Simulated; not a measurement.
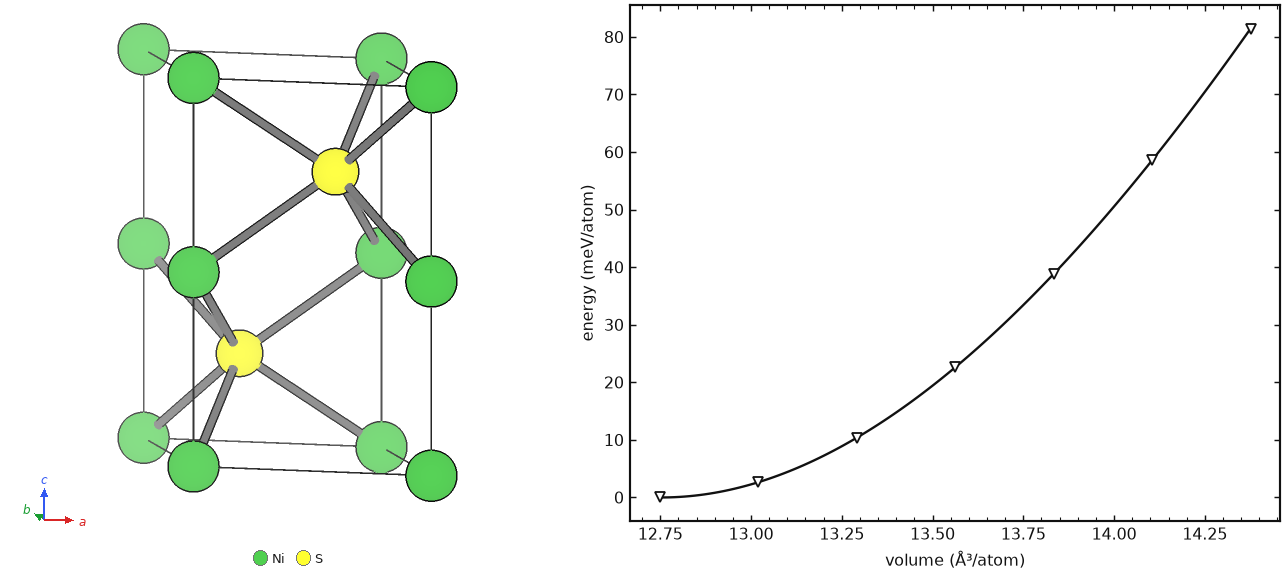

Method: all-electron LAPW DFT, collinear spins; energies at scaled volumes of the given cell, shape and fractions fixed, counted from the fit's minimum, third-order Birch-Murnaghan fit. Level: PBEsol, collinear spin.

- k mesh: 9×9×5
- occupations: Fermi–Dirac
- smearing width: 0.05 eV
- potentials: all electron LAPW, scalar relativistic
- program settings: basis error eV/atom 0.002

Cell as given: a = 3.425 Å, b = 3.425 Å, c = 5.340 Å, α = 90.00°, β = 90.00°, γ = 120.00°; 4 atoms.

**Figure.** Energy against volume for NiS, space group P6_3/mmc (No. 194). The conventional cell is drawn beside the plot.

A third-order Birch–Murnaghan fit gives V0 = 12.75 Å³/atom, B0 = 159 GPa and B′ = 4.7. The energy rises from 0.00 meV/atom at volume 12.75 Å³/atom to 81.40 meV/atom at 14.38 Å³/atom.

Limits of the calculation: the fit and the printed pressures don't fully agree, or the minimum lies near the end of the range; the program warns: seeded moment not kept; shape and atomic fractions are frozen while scaling, which makes layered, chain and framework solids too stiff.

Run time: a run of the PBEsol equation of state behind this (4 atoms in its input) took 81 s of wall time on 4 threads of Intel Xeon at 2.6 GHz (Ice Lake). The host was shared, so the time is rough. The program was a development build.
